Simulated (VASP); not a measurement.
**TaS2 with AM05: from relaxation to properties**

Wanted: the relaxed cell of TaS2 and its properties. The steps: relaxing cell and atoms (AM05), second relaxation, single point with fields (AM05), band structure (AM05), total and projected DOS (AM05), vibrations at Γ (AM05), core-level energies (AM05) and band structure (AM05), changed input. The start is a computed cell from the Materials Project.

Program: VASP 6.6.1. Level of theory: AM05; plane waves and PAW (Ta_pv, S). Results are calculated unless marked as measured.

## (1) The structure

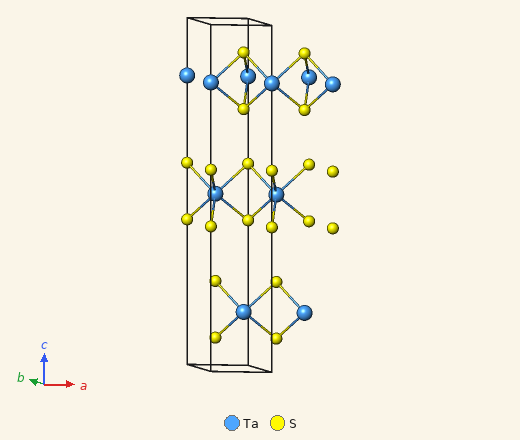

The starting structure, seen slightly off an axis (tantalum blue, sulfur yellow). 2×1×1 cells are drawn. This picture shows the conventional cell, with its axes. Bonds to atoms that aren't drawn are left out. Some periodic images of atoms are drawn too.

Structure file:

```cif
data_structure
_symmetry_space_group_name_H-M 'R3m:H'
_symmetry_Int_Tables_number 160
_cell_length_a 3.3376
_cell_length_b 3.3376
_cell_length_c 18.9852
_cell_angle_alpha 90.000
_cell_angle_beta 90.000
_cell_angle_gamma 120.000
_cell_volume 183.16
loop_
_atom_site_label
_atom_site_type_symbol
_atom_site_symmetry_multiplicity
_atom_site_Wyckoff_symbol
_atom_site_fract_x
_atom_site_fract_y
_atom_site_fract_z
_atom_site_occupancy
Ta1 Ta 3 a 0.66667 0.33333 0.16658 1
S1 S 3 a 0.33333 0.66667 0.08486 1
S2 S 3 a 0.33333 0.66667 0.24822 1
```

## (2) Relaxing cell and atoms (AM05)

Properties are meant for the cell that this level of theory prefers, so cell and atoms are relaxed first (ISIF = 3) until forces and stress are small; EDIFFG sets the threshold. AM05 is built from the electron gas and the surface model, and does well on lattice constants.

INCAR reads:

```
SYSTEM = TaS2
PREC = Accurate
ENCUT = 400
EDIFF = 1E-06
NELM = 100
ISMEAR = 0
SIGMA = 0.05
LREAL = .FALSE.
ALGO = Normal
GGA = AM
NBANDS = 17
LASPH = .TRUE.
LORBIT = 11
LWAVE = .FALSE.
LCHARG = .FALSE.
KPAR = 2
IBRION = 2
NSW = 60
ISIF = 3
EDIFFG = -0.01
```

POSCAR reads:

```
TaS2
1.0
   -3.3376260316      0.0000000000      0.0000000000
    1.6688130158     -2.8904689317      0.0000000000
    1.6688130158      0.9634896439      6.3284135830
Ta S
1 2
Direct
    0.6665020200      0.8332510100      0.4997530300
    0.8363898400      0.4181949200      0.2545847600
    0.1631081400      0.5815540700      0.7446622100
```

KPOINTS reads:

```
Automatic mesh
0
Gamma
10 10 10
0 0 0
```

Potentials, in the order of the species: Ta_pv and S (PBE family, release 64).

Command:

```
> mpirun -np 2 vasp_std
```

The log of the run:

```text
[banner, memory and clock lines left out]
running    2 mpi-ranks, on    1 nodes
 distrk:  each k-point on    1 cores,    2 groups
 distr:  one band on    1 cores,    1 groups

 POSCAR found type information on POSCAR TaS
 POSCAR found :  2 types and       3 ions
|                                                                             |
|               ----> ADVICE to this user running VASP <----                  |
|                                                                             |
|     You enforced a specific xc type in the INCAR file but a different       |
|     [... a line on the potential file left out ...]
|     I HOPE YOU KNOW WHAT YOU ARE DOING!                                     |
|                                                                             |

 LDA part: xc-table for (Slater+PW92), standard interpolation
 POSCAR, INCAR and KPOINTS ok, starting setup
 FFT: planning ... GRIDC
 FFT: planning ... GRID_SOFT
 FFT: planning ... GRID
 WAVECAR not read
 entering main loop
       N       E                     dE             d eps       ncg     rms          rms(c)
DAV:   1     0.129939445556E+03    0.12994E+03   -0.10427E+04  3952   0.100E+03
DAV:   2    -0.197540034461E+02   -0.14969E+03   -0.14737E+03  5131   0.267E+02
DAV:   3    -0.252825671827E+02   -0.55286E+01   -0.54988E+01  5189   0.515E+01
DAV:   4    -0.253468214520E+02   -0.64254E-01   -0.64214E-01  5191   0.599E+00
DAV:   5    -0.253480680156E+02   -0.12466E-02   -0.12464E-02  5069   0.794E-01    0.193E+01
DAV:   6    -0.240381987669E+02    0.13099E+01   -0.57429E+00  4687   0.146E+01    0.972E+00
DAV:   7    -0.239167883513E+02    0.12141E+00   -0.73557E-01  4435   0.493E+00    0.404E+00
DAV:   8    -0.239027951058E+02    0.13993E-01   -0.14252E-01  5083   0.242E+00    0.933E-01
DAV:   9    -0.239005060856E+02    0.22890E-02   -0.74158E-03  4799   0.618E-01    0.427E-01
DAV:  10    -0.239004104271E+02    0.95659E-04   -0.34137E-03  4725   0.362E-01    0.861E-02
DAV:  11    -0.239004612826E+02   -0.50856E-04   -0.24134E-04  4277   0.992E-02    0.353E-02
DAV:  12    -0.239005084371E+02   -0.47154E-04   -0.64903E-05  4492   0.556E-02    0.129E-02
DAV:  13    -0.239005122852E+02   -0.38481E-05   -0.17697E-05  4745   0.283E-02    0.439E-03
DAV:  14    -0.239005136458E+02   -0.13606E-05   -0.29540E-06  4251   0.106E-02    0.360E-03
DAV:  15    -0.239005137280E+02   -0.82212E-07   -0.20584E-07  2407   0.304E-03
   1 F= -.23900514E+02 E0= -.23898658E+02  d E =-.239005E+02
 curvature:   0.00 expect dE= 0.000E+00 dE for cont linesearch  0.000E+00
 trial: gam= 0.00000 g(F)=  0.220E-02 g(S)=  0.646E-01 ort = 0.000E+00 (trialstep = 0.100E+01)
 search vector abs. value=  0.668E-01
 bond charge predicted
       N       E                     dE             d eps       ncg     rms          rms(c)
DAV:   1    -0.241324509619E+02   -0.23194E+00   -0.84816E+00  4297   0.262E+01    0.501E+00
DAV:   2    -0.239488501989E+02    0.18360E+00   -0.36584E-01  4054   0.491E+00    0.199E+00
DAV:   3    -0.238926218066E+02    0.56228E-01   -0.15675E-01  4336   0.295E+00    0.516E-01
DAV:   4    -0.238924771582E+02    0.14465E-03   -0.40373E-03  5085   0.501E-01    0.318E-01
DAV:   5    -0.238922917256E+02    0.18543E-03   -0.14590E-03  4502   0.268E-01    0.129E-01
DAV:   6    -0.238922942118E+02   -0.24862E-05   -0.16942E-04  5061   0.887E-02    0.494E-02
DAV:   7    -0.238922946072E+02   -0.39543E-06   -0.16474E-05  4801   0.259E-02    0.144E-02
DAV:   8    -0.238922930142E+02    0.15931E-05   -0.25535E-06  3173   0.891E-03    0.406E-03
DAV:   9    -0.238922926722E+02    0.34202E-06   -0.57392E-07  2027   0.446E-03
   2 F= -.23892293E+02 E0= -.23890177E+02  d E =0.822106E-02
[... from here on, the cycles between the ionic steps are left out ...]
   3 F= -.23915899E+02 E0= -.23913981E+02  d E =-.153857E-01
   4 F= -.23918764E+02 E0= -.23916513E+02  d E =-.286409E-02
   5 F= -.23919244E+02 E0= -.23917099E+02  d E =-.334482E-02
   6 F= -.23919243E+02 E0= -.23917103E+02  d E =-.334392E-02
   7 F= -.23919388E+02 E0= -.23917245E+02  d E =-.144286E-03
   8 F= -.23919782E+02 E0= -.23917629E+02  d E =-.538368E-03
   9 F= -.23920399E+02 E0= -.23918230E+02  d E =-.115520E-02
  10 F= -.23920961E+02 E0= -.23918769E+02  d E =-.171752E-02
  11 F= -.23920990E+02 E0= -.23918798E+02  d E =-.290329E-04
  12 F= -.23921073E+02 E0= -.23918879E+02  d E =-.111781E-03
  13 F= -.23921234E+02 E0= -.23919038E+02  d E =-.272968E-03
  14 F= -.23921536E+02 E0= -.23919336E+02  d E =-.574712E-03
  15 F= -.23922060E+02 E0= -.23919853E+02  d E =-.109951E-02
  16 F= -.23922827E+02 E0= -.23920608E+02  d E =-.186618E-02
  17 F= -.23923420E+02 E0= -.23921191E+02  d E =-.245929E-02
  18 F= -.23923758E+02 E0= -.23921549E+02  d E =-.338248E-03
  19 F= -.23924387E+02 E0= -.23922245E+02  d E =-.966532E-03
  20 F= -.23924452E+02 E0= -.23922336E+02  d E =-.103149E-02
  21 F= -.23924427E+02 E0= -.23922337E+02  d E =-.100640E-02
  22 F= -.23924447E+02 E0= -.23922345E+02  d E =-.102712E-02
  23 F= -.23924453E+02 E0= -.23922343E+02  d E =-.103240E-02
  24 F= -.23924453E+02 E0= -.23922339E+02  d E =-.103232E-02
  25 F= -.23924513E+02 E0= -.23922399E+02  d E =-.603897E-04
  26 F= -.23924555E+02 E0= -.23922437E+02  d E =-.102161E-03
  27 F= -.23924564E+02 E0= -.23922446E+02  d E =-.111084E-03
  28 F= -.23924563E+02 E0= -.23922448E+02  d E =-.110298E-03
  29 F= -.23924566E+02 E0= -.23922451E+02  d E =-.113949E-03
  30 F= -.23924568E+02 E0= -.23922453E+02  d E =-.115862E-03
  31 F= -.23924567E+02 E0= -.23922451E+02  d E =-.114424E-03
  32 F= -.23924586E+02 E0= -.23922457E+02  d E =-.191728E-04
  33 F= -.23924586E+02 E0= -.23922457E+02  d E =-.194541E-04
 curvature: -15.31 expect dE=-0.120E-02 dE for cont linesearch -0.610E-05
 ZBRENT: accuracy reached
 trial: gam= 0.00000 g(F)=  0.747E-04 g(S)=  0.386E-05 ort = 0.498E-04 (trialstep = 0.554E+00)
 search vector abs. value=  0.786E-04
 bond charge predicted
       N       E                     dE             d eps       ncg     rms          rms(c)
DAV:   1    -0.239245926187E+02   -0.61066E-05   -0.27713E-03  4006   0.461E-01    0.328E-02
DAV:   2    -0.239246113685E+02   -0.18750E-04   -0.27700E-04  4110   0.129E-01    0.157E-02
DAV:   3    -0.239246106350E+02    0.73346E-06   -0.67916E-06  5324   0.218E-02
  34 F= -.23924611E+02 E0= -.23922485E+02  d E =-.242562E-04
 trial-energy change:   -0.000024  1 .order   -0.000025   -0.000044   -0.000006
 step:   0.6347(harm=  0.6347)  dis= 0.00094  next Energy=   -23.924611 (dE=-0.249E-04)
 reached required accuracy - stopping structural energy minimisation
```

Wall time 5 min (2 MPI ranks of Intel Xeon 6975P-C (Granite Rapids), shared host); peak memory 0.45 GiB; 9 min of CPU time.

The logs omit lines about the potential files and the build; timing stands in the text.

OUTCAR, selected parts (step 2):

```text
ion  position               nearest neighbor table
   1  0.667  0.833  0.500-   3 2.47   3 2.47   3 2.47   2 2.47   2 2.47   2 2.47
   2  0.836  0.418  0.255-   1 2.47   1 2.47   1 2.47
   3  0.163  0.582  0.745-   1 2.47   1 2.47   1 2.47

  LATTYP: Found a trigonal (rhomboedric) cell.
 ALAT       =     6.6152904436
 COS(alpha) =     0.8727237066

 Subroutine GETGRP returns: Found  6 space group operations
 (whereof  6 operations were pure point group operations)

The static configuration has the point symmetry C_3v.

 Found    116 irreducible k-points:

   k-points           NKPTS =    116   k-points in BZ     NKDIM =    116   number of bands    NBANDS=     17

   dimension x,y,z NGX =    24 NGY =   24 NGZ =   48
   dimension x,y,z NGXF=    48 NGYF=   48 NGZF=   96

   ENCUT  =  400.0 eV  29.40 Ry    5.42 a.u.   5.44  5.44 10.79*2*pi/ulx,y,z

   NELECT =      23.0000    total number of electrons

 k-points in reciprocal lattice and weights: Automatic mesh
   0.00000000  0.00000000  0.00000000       0.001
   0.10000000 -0.00000000 -0.00000000       0.006
   0.20000000 -0.00000000 -0.00000000       0.006
   0.30000000  0.00000000 -0.00000000       0.006
   0.40000000 -0.00000000 -0.00000000       0.006
   0.50000000  0.00000000 -0.00000000       0.003
   0.00000000  0.10000000 -0.00000000       0.006
   0.10000000  0.10000000 -0.00000000       0.012
   0.20000000  0.10000000 -0.00000000       0.012
[...]
0.10000000  0.10000000  0.40000000       0.006
   0.00000000  0.00000000  0.50000000       0.001

 average (electrostatic) potential at core
       1 -38.8930       2 -87.5797       3 -87.5806

 E-fermi :   3.4075

 k-point     1 :       0.0000    0.0000    0.0000
  band No.  band energies     occupation
    ...
      7       1.0131      2.00000
      8       1.0131      2.00000
      9       2.1905      2.00000
     10       2.1905      2.00000
     11       2.3754      2.00000
     12       4.1518      0.00000
     13       6.7931      0.00000
     14       6.7931      0.00000
     15       6.9275      0.00000
     16       6.9275      0.00000
    ...

 k-point     2 :       0.1000   -0.0000   -0.0000
  band No.  band energies     occupation
    ...
      7       0.5826      2.00000
      8       1.1458      2.00000
      9       1.5326      2.00000
     10       1.9584      2.00000
     11       2.6320      2.00000
     12       4.1132      0.00000
     13       6.5805      0.00000
     14       6.7872      0.00000
     15       6.8242      0.00000
     16       7.1051      0.00000
    ...

 k-point     3 :       0.2000   -0.0000   -0.0000
  band No.  band energies     occupation
    ...
      7      -0.2988      2.00000
      8       0.6502      2.00000
      9       1.4582      2.00000
     10       1.4892      2.00000
     11       2.4508      2.00000
     12       3.7372      0.00000
     13       6.3392      0.00000
     14       6.6655      0.00000
     15       7.0862      0.00000
     16       7.7815      0.00000
    ...

  Total       -0.0038220     -0.0038220     -0.0132605      0.0000000      0.0000000      0.0000000
  in kB       -0.0938520     -0.0938520     -0.3256238      0.0000000      0.0000000      0.0000000
  external PRESSURE =      -0.1711093 kB  Pullay stress =       0.0000000 kB

  energy-cutoff  :      400.00
  volume of cell :       65.25
      direct lattice vectors                 reciprocal lattice vectors
    -3.294714819 -0.000000000 -0.000000000    -0.303516406 -0.175235279  0.096055071
     1.647357409 -2.853306731  0.000000000    -0.000000000 -0.350470557  0.048027536
     1.647357409  0.951102244  6.940462987    -0.000000000  0.000000000  0.144082607

 POSITION                                       TOTAL-FORCE (eV/Angst)
 -----------------------------------------------------------------------------------
     -0.00000     -1.90220      3.46793         0.000000      0.000000      0.002929
     -1.64736     -0.95110      1.91145         0.000000     -0.000000     -0.001568
      1.64736     -0.95110      5.02437        -0.000000     -0.000000     -0.001360
 -----------------------------------------------------------------------------------
    total drift:                                0.000001      0.000001      0.000312

  FREE ENERGIE OF THE ION-ELECTRON SYSTEM (eV)
  ---------------------------------------------------
  free  energy   TOTEN  =       -23.9246106350 eV

  energy  without entropy=      -23.9203600543  energy(sigma->0) =      -23.92248534

 reached required accuracy - stopping structural energy minimisation

 total charge
# of ion       s       p       d       tot
------------------------------------------
    1        0.303   6.228   2.332   8.864
    2        1.344   2.371   0.000   3.715
    3        1.344   2.371   0.000   3.715
--------------------------------------------------
tot          2.992  10.971   2.332  16.294

[... 3 further parts left out ...]
```

This run has no spin polarisation. Its electron count is odd, so without a moment it is a metal by construction. The bonds form layers, held to each other by dispersion, which AM05 lacks, so the spacing between them is unreliable. The PAW data sets were made with PBE, which is usual practice but a small mismatch for other functionals. The run keeps the 6 symmetry operations of its start, so it cannot find a distortion of lower symmetry.

Step by step (22 of 34):

```
step  energy less that of the first step (eV)  largest force (eV/Å)  pressure (GPa)  volume (Å³)
   1                                   0.0000                0.1514           -2.69        61.05
   3                                  -0.0154                0.1571            0.40        59.70
   4                                  -0.0182                0.1146           -0.09        59.67
   6                                  -0.0187                0.0364            0.04        59.68
   7                                  -0.0189                0.0313            0.08        59.72
   9                                  -0.0199                0.0182            0.39        60.06
  10                                  -0.0204                0.0822            0.76        60.51
  12                                  -0.0206                0.0793            0.73        60.56
  14                                  -0.0210                0.0640            0.65        60.78
  15                                  -0.0215                0.0431            0.51        61.06
  17                                  -0.0229                0.1055           -0.29        62.79
  18                                  -0.0232                0.0825           -0.24        63.12
  20                                  -0.0239                0.0373            0.00        64.47
  21                                  -0.0239                0.0585            0.07        64.87
  23                                  -0.0239                0.0421            0.00        64.57
  25                                  -0.0240                0.0199            0.04        64.66
  26                                  -0.0240                0.0420            0.07        65.11
  28                                  -0.0240                0.0154            0.04        64.85
  29                                  -0.0241                0.0180            0.05        64.89
  31                                  -0.0241                0.0280            0.06        65.01
  32                                  -0.0241                0.0305           -0.03        65.25
  34                                  -0.0241                0.0029           -0.02        65.25
```

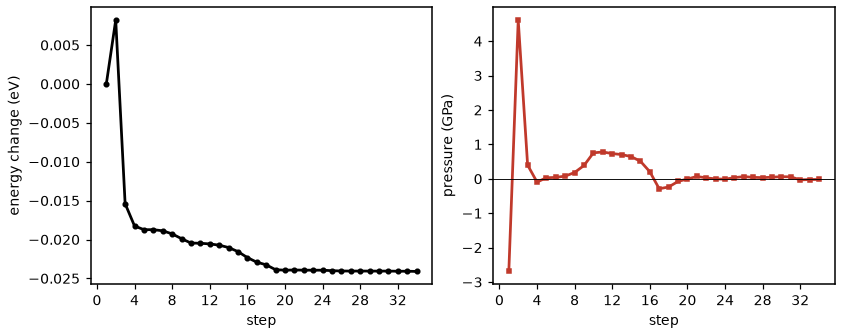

Energy and pressure along the relaxation.

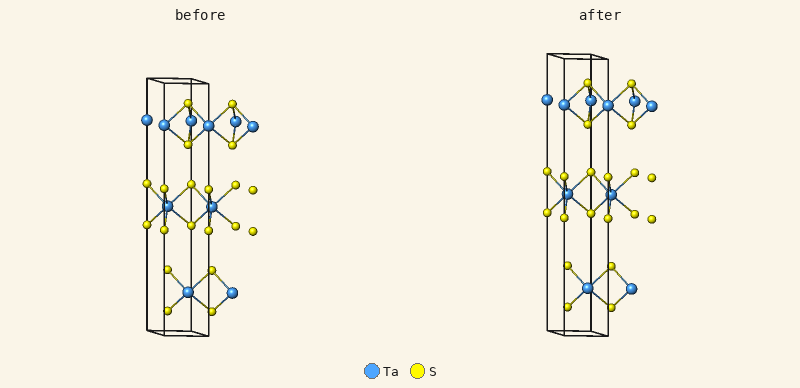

Before and after, at one scale. Bonds to atoms that aren't drawn are left out.

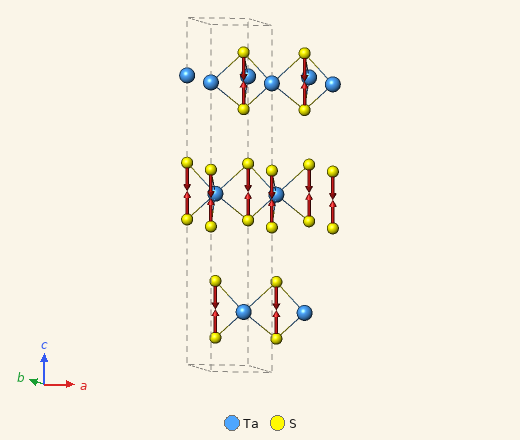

Displacements in the relaxation, exaggerated, measured against the changing cell; the longest in the cell stands for 0.14 Å. Bonds to atoms that aren't drawn are left out. 2×1×1 conventional cells are drawn. Some periodic images of atoms are drawn too.

```
conventional cell, symmetrised  before   after  change
                         a (Å)   3.338   3.295  -1.3 %
                         b (Å)   3.338   3.295  -1.3 %
                         c (Å)  18.985  20.821  +9.7 %
              volume (Å³/atom)   20.35   21.75  +6.9 %
```

The atoms that moved most (Å, as changes of fractional coordinates times the final cell):

```
atom     dx     dy      dz  length
  S2  0.000  0.000   0.145   0.145
  S3  0.000  0.000  -0.144   0.144
```

The relaxed structure:

```xyz
3
Lattice="-3.2947 0.0000 0.0000 1.6474 -2.8533 0.0000 1.6474 0.9511 6.9405" Properties=species:S:1:pos:R:3 pbc="T T T"
Ta    0.0000   -1.9022    3.4679
S    -1.6474   -0.9511    1.9115
S     1.6474   -0.9511    5.0244
```

This step gave:

```yaml
electrons: 23
bands: 17
irreducible_k_points: 116
symmetry_operations: 6
free_energy_toten: -23.92 eV
energy_at_zero_smearing: -23.92 eV
fermi_energy: 3.408 eV
pressure: -0.01711 GPa
metallic: yes
scf_cycles_over_all_ionic_steps: 220
```

It ends with a largest force of 0.003 eV/Å and a pressure of -0.02 GPa.

(Continued in part 2 of 5.)

[Lines on the potential files, build, host, timing and source positions are cut from VASP's logs without a mark.]

[Logs are printed without paths, hosts, clocks, repeated set-up lines and the standing remarks that a program may print on its own settings, such as how far it seeks lower states.]

[Hosts, paths, dates, database ids (printed as entryN), source tags and the programs' standing remarks are cut or masked in the printed files.]

[A measured line is paired with the nearest computed mode of its activity, which favours agreement.]

[In band tables of VASP the shares of atoms and orbitals are scaled to a sum of 1 inside the atoms' spheres.]
